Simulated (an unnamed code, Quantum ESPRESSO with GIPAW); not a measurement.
# ¹⁷O MAS NMR of SiO₂ at two fields

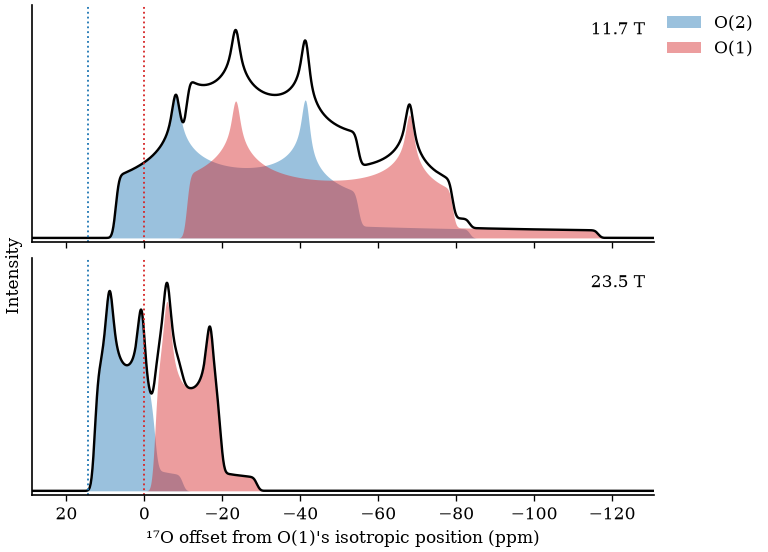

SiO₂ in the trigonal space group R32. GIPAW with PBEsol, as programmed for Quantum ESPRESSO, gave the shielding tensors, after the atoms had been relaxed in the given cell. The field gradients at the nuclei come from a PBEsol calculation by the unnamed code on the same atoms. ¹⁷O has spin 5/2. Drawn is its central transition under fast spinning, to second order in the quadrupolar coupling, with 1.6 ppm of broadening; dotted lines mark the isotropic shifts.

| site | neighbours | atoms in the computed cell | offset (ppm) | C_Q (MHz) | η |
| --- | --- | --- | --- | --- | --- |
| O(2) | the bridge Si–O–Si (angle 131°) | 3 | 14.5 | 5.42 | 0.28 |
| O(1) | the bridge Si–O–Si (angle 145°) | 3 | 0.0 | 5.93 | 0.19 |

Each site gives one such line: its steps and horns come from crystallites in all orientations, not from several sites. In silica, couplings of ¹⁷O computed this way come out about a tenth above measured ones. The second-order effect pulls the line to the right of its isotropic position, the centre of gravity of O(1) by 46.8 ppm at 11.7 T and by 11.6 ppm at 23.5 T. In ppm it falls with the square of the field, so the width shrinks by the same factor, 4.0. SiO₂ normally takes another structure (P3₁21).

Wall times in the study that this comes from, which may hold more runs than are used here (PBEsol, SiO2, 9 atoms), on shared hosts:

| program | run | k-mesh | cutoff | hardware | wall time |
| --- | --- | --- | --- | --- | --- |
| unnamed code | SCF and fields at the nuclei | 4×4×4 | 420 eV | 4 threads of Arm Neoverse V2 | 2.6 s |

Each time is that of one step. Some steps read the files of earlier runs, which need not all be listed here.

[This study's Quantum ESPRESSO runs used a patched development version (8.0dev).]
